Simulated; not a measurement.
# BP (111): a search for reconstruction

The task, for BP: test whether the (111) surface reconstructs in a wider cell.

Program: an electronic-structure code. Level of theory: DFT PBEsol, scalar-relativistic, plane waves, PAW. These are calculated values, not measurements.

1 further run of the same task is left out (set aside as unsound or not needed).

## (1) Starting point

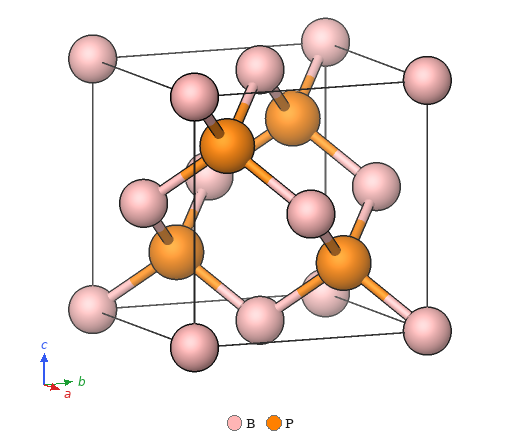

The starting structure, seen slightly off an axis (boron pink, phosphorus orange). Atoms on the faces are drawn again on the opposite ones. The cell drawn here is the conventional one.

Coordinates:

```cif
data_structure
_symmetry_space_group_name_H-M 'F-43m'
_symmetry_Int_Tables_number 216
_cell_length_a 4.5202
_cell_length_b 4.5202
_cell_length_c 4.5202
_cell_angle_alpha 90.000
_cell_angle_beta 90.000
_cell_angle_gamma 90.000
_cell_volume 92.36
loop_
_atom_site_label
_atom_site_type_symbol
_atom_site_symmetry_multiplicity
_atom_site_Wyckoff_symbol
_atom_site_fract_x
_atom_site_fract_y
_atom_site_fract_z
_atom_site_occupancy
B1 B 4 a 0.00000 0.00000 0.00000 1
P1 P 4 c 0.25000 0.25000 0.25000 1
```

This cell was relaxed beforehand with the same method: volume 11.54 Å³/atom, gap on the mesh 1.12 eV.

## (2) Slab for the search

Planes are indexed in the bulk's conventional cell (F-43m (No. 216)), a = 4.520 Å, b = 4.520 Å, c = 4.520 Å, α = 90.00°, β = 90.00°, γ = 90.00°.

A (111) slab, 5.9 Å thick as cut, with 15 Å of vacuum, in a 2×1 surface cell; its outer planes are B (top) and P (bottom).

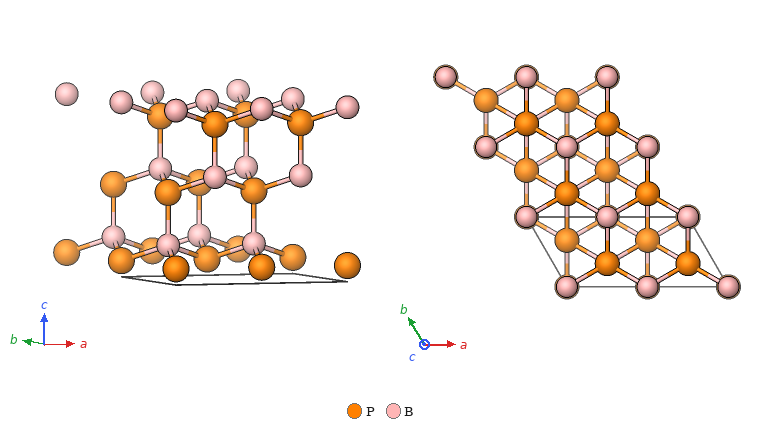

The slab as cut, seen from the side (left, normal up) and from above (right); phosphorus orange, boron pink. 1×3 surface cells are drawn (two deep in side views), with atoms on the cell's edges repeated; the outline under the slab is one cell, and the vacuum is left out.

## (3) Relaxing from the bulk's places

Input file input.yaml:

```yaml
crystal:
  lattice:
    - [6.3924896613, 0.0, 0.0]
    - [-1.5981224153, 2.7680292201, 0.0]
    - [0.0, 0.0, 20.8718766961]
  atoms:
    - { symbol: P, position: [0.5, 0.0, 0.3593352006] }
    - { symbol: P, position: [0.0, 0.0, 0.3593352006] }
    - { symbol: B, position: [0.1666666667, 0.6666666667, 0.3905940449] }
    - { symbol: B, position: [0.6666666667, 0.6666666667, 0.3905940449] }
    - { symbol: P, position: [0.6666666667, 0.6666666667, 0.4843705778] }
    - { symbol: P, position: [0.1666666667, 0.6666666667, 0.4843705778] }
    - { symbol: B, position: [0.3333333333, 0.3333333333, 0.5156294222] }
    - { symbol: B, position: [0.8333333333, 0.3333333333, 0.5156294222] }
    - { symbol: P, position: [0.8333333333, 0.3333333333, 0.6094059551] }
    - { symbol: P, position: [0.3333333333, 0.3333333333, 0.6094059551] }
    - { symbol: B, position: [0.5, 0.0, 0.6406647994] }
    - { symbol: B, position: [0.0, 0.0, 0.6406647994] }
basis:
  ecutwfc: 420
kpoints:
  mp_grid: { grid: [5, 9, 1] }
hamiltonian:
  xc: pbesol
scf:
  occupations: { method: gaussian, width: 0.05 }
output:
  forces: true
  eigenvalues: true
  write_density: true
  write_potential: true
  elf: true
  volumetric_format: npy
relax:
  adjacent_minimum: "off"
  f_tol: 0.02
  max_steps: 90
  constraints: [{ sites: [0, 1, 2, 3] }]
efield:
  axis: 3
  dipole_correction: true
  ramp_width: 0.04
```

Started as:

```bash
> dft run input.yaml --threads 2 --pin off --max-ram 5120MiB --backend cpu --events-out ev --progress --plain --runs-dir out
```

Standard output:

```text
Warning: crystal.symmetry: narrowed to the stabiliser of the k-point mesh — unitary ops 4 → 2; excluded 2 operations that carry a point of the 5×9×1 mesh (shift [0, 0, 0]) off the mesh (the run samples exactly the mesh kpoints.mp_grid names, as under crystal.symmetry.detect: false, and its converged state has the mesh's symmetry, not the crystal's; ε∞, the Born charges and the force constants of a linear response (`dielectric:` by the response, `phonons.method: dfpt`) are averaged over those of the crystal's operations that the state keeps within a tolerance, where `mesh_tensors`, `unaveraged_element` or `gamma_mean_max_change_ev_ang2` stands beside them; a row that `dielectric.field_direction` solves alone is averaged likewise, with nothing beside; a Γ-centred mesh of equal divisions is mapped onto itself by every operation and keeps the whole group, as does a half-shifted one under kpoints.further_shifts: images)
Warning: RAYON_NUM_THREADS=2 ignored (pool sized by the plan → 2); use --threads N
Engine: dft, x86_64-unknown-linux-gnu
Pseudopotentials: kind: paw
Pseudopotential: P, paw, valence charge 5, recommended cutoff 420 eV (normal), P.paw
Pseudopotential: B, paw, valence charge 3, recommended cutoff 420 eV (normal), B.paw
Functional definition: PBEsol
  exchange = pbesol_x
  correlation = pbesol_c
Crystal: 12 atoms, lattice volume = 369.319 Å³
Basis set: ecut = 420 eV, 7253 PW (Γ), exchange–correlation on 90×48×288 points (8 copies of the dense FFT grid, shifted against one another)
Bands: 36, of which v1, the nominal top of the filled ones, is band 24 counted from 1 (23 counted from 0)
Symmetry: 2 space group operations
k-points: 23 of 45 (time reversal used)
Non-local potential: P, projectors of the file, l = 0: 2, l = 1: 2, l = 2: 2
Non-local potential: B, projectors of the file, l = 0: 2, l = 1: 2, l = 2: 1
PAW form: soft (Blöchl's): semilocal exchange-correlation on the pseudo side does not see the compensation charge
PAW frozen core: P, regenerated for the run's functional, and the local potential with it (the file was generated under x = pbe(κ = 0.804, μ = 0.2195149727645171), c = pbe(β = 0.06672455060314922))
PAW frozen core: B, regenerated for the run's functional, and the local potential with it (the file was generated under x = pbe(κ = 0.804, μ = 0.2195149727645171), c = pbe(β = 0.06672455060314922))
PAW one-centre angular grid: P, 110 points (default); XC on 64 Gauss nodes
PAW one-centre angular grid: B, 110 points (default); XC on 64 Gauss nodes
Initial density: superposition of atomic densities (neutral atoms: chi_scale 0, normalization atom), corrected by the library's trained network
Initial wavefunctions: pseudopotential atomic-orbital guess
Functional: x = pbesol(κ = 0.804, μ = 0.12345679012345678), c = pbesol(β = 0.046)
SCF iter   1: F=—  HF=-5355.340921 eV  |F-HF|=—  |Δ(HF+E_count)|=         —  Δρ=5.00e-3  dr2=2.16e-1  ethr=1.77e-3  p=0.140 e·Å  D=6.86e-2 V/Å  ΔV_dip=-1.43 eV  dr2_dipole=3.08e-2  V_vac-E_F(+/−)=4.56/5.99 eV  ⟨swp⟩=9.0  Hψ=5465  notcnv=0  defer=31
efield: sawtooth ramp at fractional position 0.9800 (placed from the atoms, in the widest stretch of the axis that holds none; the zero of the levels goes with the place), width 0.0400; the density the first Hamiltonian is built on has a dipole p = 0.140 e·Å; the dipole correction subtracts the counter field D = 6.86e-2 V/Å, which shifts the + side's vacuum level by -1.43 eV against the − side's; the planar-averaged density in the ramp window peaks in size at 8.1e-5 e/Å³
preconditioner: auto → LDOS  [insulator: Δε(μ)=0.087 eV  Ē_g=9.864 eV  σ=0.050 eV  W_gap=0.78  n_scr=34 (ndim 8)  ℏωp=13.4 eV  f_vac=0.535  D(μ)=1.16/eV (n_scr^D=4)  ε∞_Penn≈2.8  β→1.0]
SCF iter   2: F=—  HF=-5355.321499 eV  |F-HF|=—  |Δ(HF+E_count)|=   1.94e-2  Δρ=2.08e-3  dr2=1.19e-1  ethr=4.50e-4  p=0.122 e·Å  D=5.97e-2 V/Å  ΔV_dip=-1.25 eV  dr2_dipole=5.23e-2  V_vac-E_F(+/−)=4.58/5.82 eV  ⟨swp⟩=3.0  Hψ=1648  notcnv=0  defer=124
SCF iter   3: F=—  HF=-5355.317804 eV  |F-HF|=—  |Δ(HF+E_count)|=   3.70e-3  Δρ=2.07e-3  dr2=2.15e-1  ethr=2.48e-4  p=0.105 e·Å  D=5.15e-2 V/Å  ΔV_dip=-1.07 eV  dr2_dipole=1.13e-1  V_vac-E_F(+/−)=4.66/5.74 eV  ⟨swp⟩=2.1  Hψ=827  notcnv=0  defer=124
SCF iter   4: F=—  HF=-5355.314659 eV  |F-HF|=—  |Δ(HF+E_count)|=   3.15e-3  Δρ=4.91e-4  dr2=6.35e-3  ethr=2.48e-4  p=0.116 e·Å  D=5.66e-2 V/Å  ΔV_dip=-1.18 eV  dr2_dipole=3.42e-3  V_vac-E_F(+/−)=4.67/5.85 eV  ⟨swp⟩=1.1  Hψ=706  notcnv=0  defer=124
SCF iter   5: F=—  HF=-5355.314207 eV  |F-HF|=—  |Δ(HF+E_count)|=   4.52e-4  Δρ=4.02e-4  dr2=4.84e-3  ethr=1.32e-5  p=0.107 e·Å  D=5.27e-2 V/Å  ΔV_dip=-1.10 eV  dr2_dipole=2.36e-3  V_vac-E_F(+/−)=4.69/5.79 eV  ⟨swp⟩=2.0  Hψ=1319  notcnv=0  defer=124
SCF iter   6: F=—  HF=-5355.314155 eV  |F-HF|=—  |Δ(HF+E_count)|=   5.13e-5  Δρ=2.34e-4  dr2=1.69e-3  ethr=1.01e-5  p=0.108 e·Å  D=5.27e-2 V/Å  ΔV_dip=-1.10 eV  dr2_dipole=7.64e-4  V_vac-E_F(+/−)=4.70/5.80 eV  ⟨swp⟩=1.0  Hψ=704  notcnv=0  defer=124
SCF iter   7: F=—  HF=-5355.314140 eV  |F-HF|=—  |Δ(HF+E_count)|=   1.56e-5  Δρ=5.31e-5  dr2=3.95e-5  ethr=3.52e-6  p=0.107 e·Å  D=5.24e-2 V/Å  ΔV_dip=-1.09 eV  dr2_dipole=1.03e-5  V_vac-E_F(+/−)=4.71/5.80 eV  ⟨swp⟩=1.0  Hψ=711  notcnv=0  defer=124
SCF iter   8: F=-5355.314144 eV  HF=-5355.314144 eV  |F-HF|=4.73e-7  |Δ(HF+E_count)|=   4.40e-6  Δρ=1.32e-5  dr2=1.03e-6  ethr=2.08e-8  p=0.106 e·Å  D=5.21e-2 V/Å  ΔV_dip=-1.09 eV  dr2_dipole=1.23e-7  V_vac-E_F(+/−)=4.72/5.80 eV  ⟨swp⟩=24.3  Hψ=9586  notcnv=0
SCF 1 converged in 8 iterations: F = -5355.314144 eV  dr2 = 1.03e-6
  Residual-converged pass: ⟨swp⟩=1.0  Hψ=920  notcnv=0  max |occ|·‖R‖ = 7.0e-9 eV (tolerance 1.0e-8 eV)  dr2=1.03e-6  dr2_onsite=1.57e-8  max |Δocc| = 6.5e-10
relax step   1: F+E_penalty+E_count = -5355.31414372 eV  Δ(F+E_penalty+E_count) = +0.000e0 eV  max|allowed force component| = 2.614e0 eV/Å  Δτ_max = 0.0000 Å  (8 SCF iters, dr2 threshold 1.00e-5 eV, accepted)
[... 12 lines left out ...]
relax step   2: F+E_penalty+E_count = -5355.76159364 eV  Δ(F+E_penalty+E_count) = -4.474e-1 eV  max|allowed force component| = 1.399e0 eV/Å  Δτ_max = 0.1249 Å  (7 SCF iters, dr2 threshold 1.00e-4 eV, accepted)
[... 11 lines left out ...]
relax step   3: F+E_penalty+E_count = -5355.92634952 eV  Δ(F+E_penalty+E_count) = -1.648e-1 eV  max|allowed force component| = 3.011e-1 eV/Å  Δτ_max = 0.1090 Å  (6 SCF iters, dr2 threshold 1.00e-4 eV, accepted)
[... 10 lines left out ...]
relax step   4: F+E_penalty+E_count = -5355.94158548 eV  Δ(F+E_penalty+E_count) = -1.524e-2 eV  max|allowed force component| = 3.876e-2 eV/Å  Δτ_max = 0.0210 Å  (7 SCF iters, dr2 threshold 5.66e-6 eV, accepted)
[... 10 lines left out ...]
relax step   5: F+E_penalty+E_count = -5355.94191325 eV  Δ(F+E_penalty+E_count) = -3.278e-4 eV  max|allowed force component| = 1.281e-2 eV/Å  Δτ_max = 0.0111 Å  (7 SCF iters, accepted)
WARN: The input density's exchange-correlation potential varies sharply where the density is thin. Do not read a vacuum level from v_tot or v_xc, or from such a field of the output density. On a cell that repeats whose density bears no net charge and no dipole along the vacuum's axis use v_es (v_loc + v_h of the components); under efield.dipole_correction with no amplitude use v_es + v_field, which holds any external_charges[].barrier, or the levels of the report's work_function block, which leave it out; under a non-zero efield.amplitude the vacuum is tilted and has no level; on a cell that repeats and bears such a dipole with no correction it is tilted too, and efield.dipole_correction with no amplitude gives each side of its ramp a level where efield: is served; in a cell that repeats whose density bears a net charge (total_charge, or a fill off its count) it is curved and has none; of a slab under crystal.periodic whose density bears no net charge use v_es, which has a level on each side, short of where the two are joined; of another it falls or rises all the way out and has none; of a slab beside external_charges read slab_vacuum_level instead, which it has where they leave it neutral. The grid or the basis barely resolves most such structure, and the values can differ between equally converged runs; as a rule a tighter scf.convergence.dr2_threshold does not remove it. Where the density itself ripples (under the LDA too) a higher basis.ecutwfc lessens it. The files hold the spikes' plane waves up to the density's cutoff. Files: v_tot and the like, and their columns of v_z.tsv (output.write_potential); v_xc and the like, and their columns of v_comp_z.tsv (output.write_potential_components); where files of the output density stand in their place, no point of their own thin density is over the threshold below, and this is of outcome.potential() and, of a run that writes arrays (npy), the arrays of these names. Measured: with its Gaussian average of σ = 0.25 Å subtracted twice, the exchange-correlation potential is over 0.1 eV at 1 of the grid points where the equally averaged density (valence and model cores) is under 1e-3 e/Å³, and 0.109 eV at the most among them, at an averaged density of 6.0e-8 e/Å³. See output.write_potential in the manual, Limitations
SCF converged after 7 iterations
Free energy (F): -5355.941913 eV
Harris-Foulkes:  -5355.941913 eV  (|F-HF|=2.08e-8)
Internal energy: -5355.936756 eV  (E = F + TS)
E sigma→0 (E₀):  -5355.939335 eV
Entropy (-TS):   -0.005157 eV (-0.430 meV/atom)
Fermi energy:    0.267659 eV
Dipole field:    D = 0.075212 V/Å  (p = 0.153507 e·Å, saw-weighted, corrected)
Work function:   Φ+ = 4.4335 eV   Φ− = 6.0033 eV
Levels:          The Fermi level and band energies are counted from a zero that moves with the ramp; work functions are not
--- Per-component energies (eV) ---
  E_band       = -289.093231
  E_kinetic    = 716.357459
  E_local      = -16726.519507  (includes V_loc(G=0)·N_el)
  E_nonlocal   = 274.560659
  E_hartree    = 8050.862948
  E_xc         = -558.463183
  E_vxc        = -593.271829  (∫ρ·V_xc dr)
  E_paw        = -3777.754915  (= ΣΔE_a)
  E_vpaw       = -62.139682  (= ΣTr[D̂ρ^β])
  E_aug_tail   = 0.000003  (compensation charges beyond the density's cutoff)
  E_efield     = 0.005773  (sawtooth field / dipole correction)
  E_vefield    = 0.205327  (∫n·V_field dr)
  E_ewald      = 6664.649164
  E_core_change = 0.364842  (= ΣΔE_core)
  E_smearing   = -0.005157  (= −TS)
  E_closure    = 0.000000  (closes the sum)
  Σ components = -5355.941913   (vs F -5355.941913, Δ=0.00e0)
--- Forces (eV/Å), atoms counted from 1 ---
  atom   1  P     -0.00071082     0.00513337     0.56696915
  atom   2  P     -0.00071082     0.00513337     0.56696915
  atom   3  B      0.00141991    -0.00491096    -0.55242968
  atom   4  B      0.00141991    -0.00491096    -0.55242968
  atom   5  P      0.00127325    -0.00198270     0.00046275
  atom   6  P      0.00127325    -0.00198270     0.00046275
  atom   7  B     -0.00064372     0.00047145    -0.01281095
  atom   8  B     -0.00064372     0.00047145    -0.01281095
  atom   9  P      0.00084088     0.00621659     0.00003118
  atom  10  P      0.00084088     0.00621659     0.00003118
  atom  11  B     -0.00217222    -0.00493088    -0.00233818
  atom  12  B     -0.00217222    -0.00493088    -0.00233818
  max |Σ_I F_I| component: 2.31e-4 eV/Å
--- Band table (eV; the first three rows and the last of 23) ---
  k-point 0: bands = ["-15.1802", "-13.9040", "-12.1876", "-12.1234", "-11.2982", "-9.7150", "-9.0865", "-8.0117", "-7.3483", "-7.1771", "-4.3915", "-4.2937", "-4.1029", "-3.3354", "-3.0482", "-2.1064", "-2.0978", "-1.6502", "-0.9734", "-0.9692", "-0.5888", "-0.2239", "0.3150", "0.3164", "0.3208", "1.6754", "1.7102", "2.7580", "3.8625", "3.9232", "3.9328", "3.9532", "4.2826", "4.2850", "4.5929", "4.5990"]
[... 3 lines left out ...]
--- Relaxed structure (5 steps of the walk, 5 accepted, 0 SCFs on fresh bases) ---
  F+E_penalty+E_count = -5355.94191325 eV   max|allowed force component| = 1.281e-2 eV/Å
  atoms:
    - { symbol: P, position: [0.5000000000000001, 0.0, 0.3593352006] }
    - { symbol: P, position: [0.0, 0.0, 0.3593352006] }
    - { symbol: B, position: [0.1666666667, 0.6666666667000001, 0.3905940449] }
    - { symbol: B, position: [0.6666666667000001, 0.6666666667000001, 0.3905940449] }
    - { symbol: P, position: [0.6664575986844926, 0.6656088238629171, 0.4868542700000772] }
    - { symbol: P, position: [0.16645759868449256, 0.6656088238629171, 0.4868542700000772] }
    - { symbol: B, position: [0.33318596513456555, 0.3323464784380084, 0.5159050037532549] }
    - { symbol: B, position: [0.8331859651345659, 0.3323464784380084, 0.5159050037532549] }
    - { symbol: P, position: [0.8322480543120584, 0.3321321484795769, 0.6170020114229522] }
    - { symbol: P, position: [0.3322480543120584, 0.33213214847957695, 0.6170020114229522] }
    - { symbol: B, position: [0.4988382775663924, -0.0011052018380181786, 0.6342747587311087] }
    - { symbol: B, position: [-0.0011617224336076383, -0.0011052018380181788, 0.6342747587311087] }
```

Wall time 44 s (2 threads of Intel Xeon 6975P-C (Granite Rapids), shared host); peak memory 0.74 GiB.

Relaxation path:

```
step  energy from step 1 (eV/cell)  largest force component (eV/Å)
   1                        0.0000                          2.6140
   2                       -0.4474                          1.3990
   3                       -0.6122                          0.3011
   4                       -0.6274                          0.0388
   5                       -0.6278                          0.0128
```

Step 1 is the start.

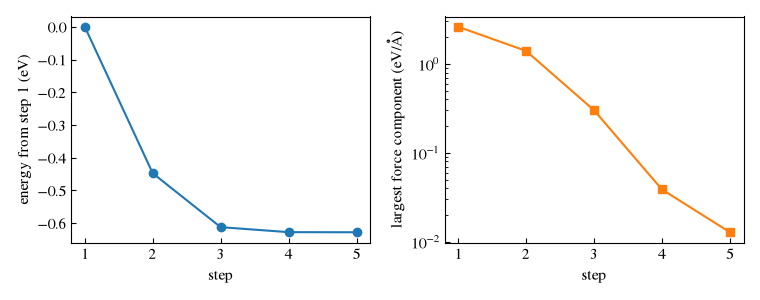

Energy and largest force along the relaxation.

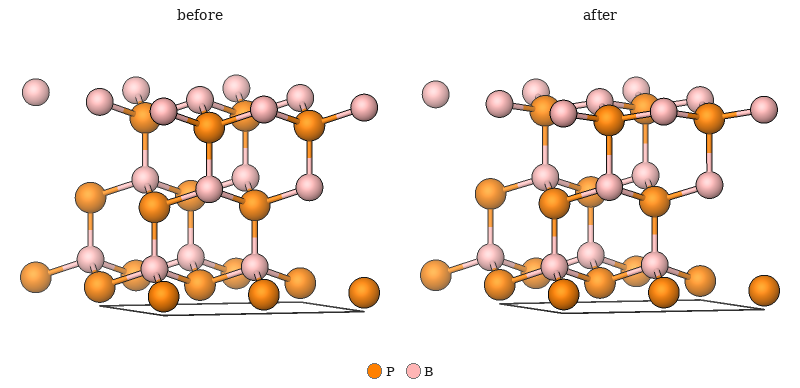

The structure before (left) and after (right) the relaxation, drawn at the same scale.

A dipole layer in the vacuum cancels the field that periodic copies would set up if the slab's two faces differ.

Atoms 1, 2, 3, 4 (counted from 1; the input counts from 0) are held at their places.

This gives work function 4.43 eV (top face), 6.00 eV (bottom face); dipole along +c 0.154 e·Å per cell.

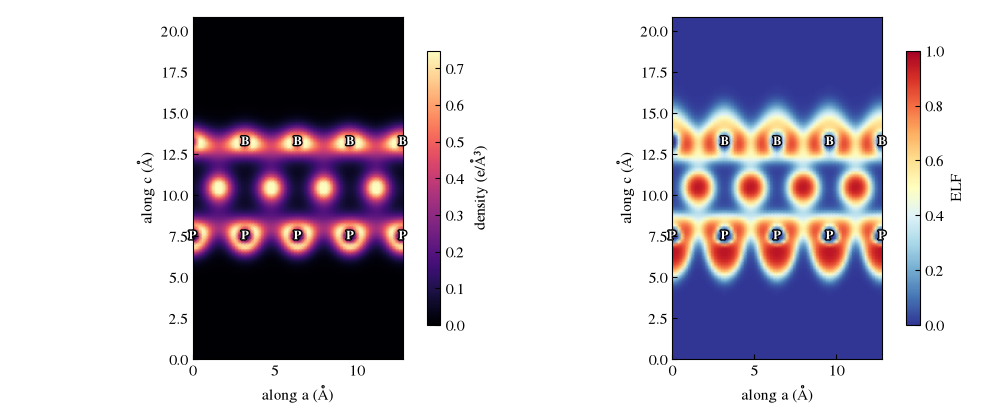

Density (left) and ELF (right) in a lattice plane of the grid's cell (edges 6.39 and 20.87 Å, at 0.000 of the third edge), which holds P and B. Only atoms in the plane are labelled; the density scale stops at 0.75 e/Å³. Both are smooth fields of the valence electrons: close to the nuclei they are not physical.

The highest ELF values outside the cores: 0.96 beside P, off the lines to its neighbours, 1.1 Å from P; 0.95 on the B–P line, 1.0 Å from B; 0.93 on the P–B line, 1.0 Å from P.

[end of part 1 of 3]
